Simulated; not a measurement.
# Infrared spectrum of LiBr from first principles

LiBr (space group Fm3̄m, No. 225); a = 5.310 Å. Zone-centre modes computed with LDA by linear response, at the computed lattice constants. Each line is drawn with a width of 10 cm⁻¹, chosen for the plot; the lines are those of transverse modes, and the longitudinal ones of polar modes lie higher.

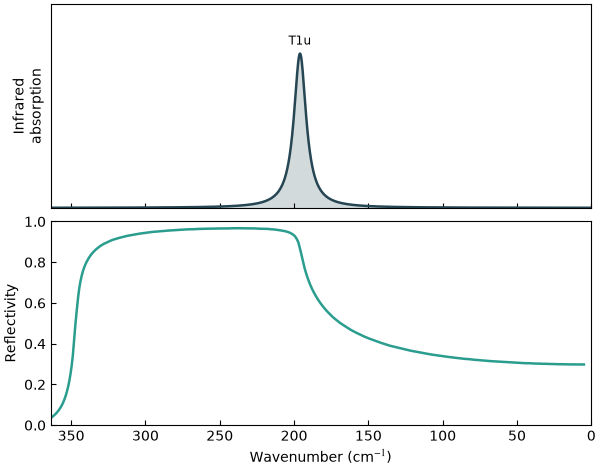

With two atoms in the primitive cell there are 3 optical modes. The two transverse ones lie at 196.0 cm⁻¹; the longitudinal one is lifted by its electric field. The crystal has a centre of inversion, so no mode shows in both spectra. The vibrations raise the dielectric constant from 3.69 (electrons alone) to 11.56. By the Lyddane–Sachs–Teller relation the longitudinal partner of the single infrared mode then lies at 347 cm⁻¹. More than 80 % of the light is reflected from about 195 to 340 cm⁻¹: the reststrahlen band. The reflectivity treats each mode as an oscillator whose damping is assumed to be 2 % of its frequency.

The run (DFPT phonons and Raman tensors, LDA, LiBr, 2 atoms, k-mesh 8×8×8, cutoff 420 eV) took 1.9 min on 4 threads of Arm Neoverse N1, overloaded host.
